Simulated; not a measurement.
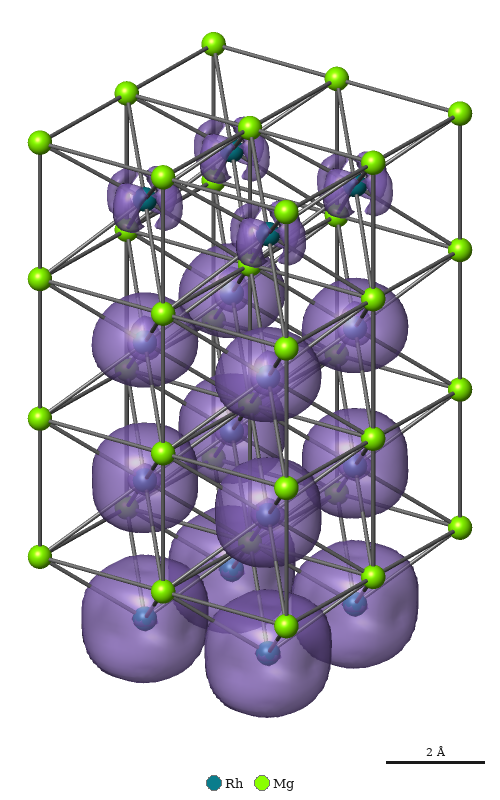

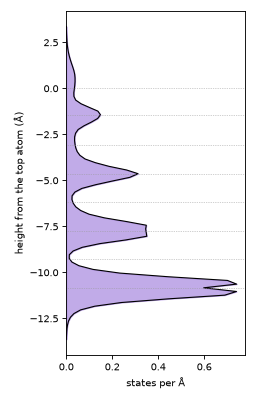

Density of all states between −0.25 and 0.00 eV (zero: the Fermi level) of MgRh(100) (Pm-3m bulk, 8 atomic planes (those closer than 0.6 Å count as one), 11 Å, Mg-terminated): purple isosurface at 1.8 × 10⁻² e/Å³, seen from the side, tilted, and the full density summed over planes, the part near the nuclei included (dotted lines mark the atomic planes).

The first picture shows the smooth PAW orbitals' density alone, which lacks about 32 % of these states' charge, near the nuclei; the shares below count all of it.

These are results of DFT PBE, scalar-relativistic, plane waves, PAW, not measurements. Cutoff 420 eV, 16 × 16 k-points, Gaussian smearing 0.1 eV, dipole correction. The slab is a cut without reconstruction beyond its cell, at the source's lattice constants, with its lower half held fixed and the rest relaxed. No spin polarisation. The run couldn't confirm all of its levels under its output density. The run warns that the functional's potential is rough in the thin density of the vacuum, where the tip is; weak contrasts and barriers may feel it.

**Where in the slab do these states sit?**

The window holds 2.2 states per cell. Shares by plane (space cut midway between planes), top to bottom: Mg 4 %, Rh 7 %, Mg 3 %, Rh 14 %, Mg 3 %, Rh 20 %, Mg 5 %, Rh 44 %; the outer planes' shares include the vacuum, and density in a gap between layers is shared out between the planes on either side.

Of two timed runs behind this (inputs of 8 atoms), the shorter took 84 s of wall time and the longer 2.5 min, on one thread of Arm Neoverse V1. Of these: PBE relaxation, 84 s. Launch command: `dft run input.yaml --threads 1 --pin off --max-ram 2211MiB --backend cpu --events-out ev --progress --plain --runs-dir out`. The hosts were shared, and the program was a development build.
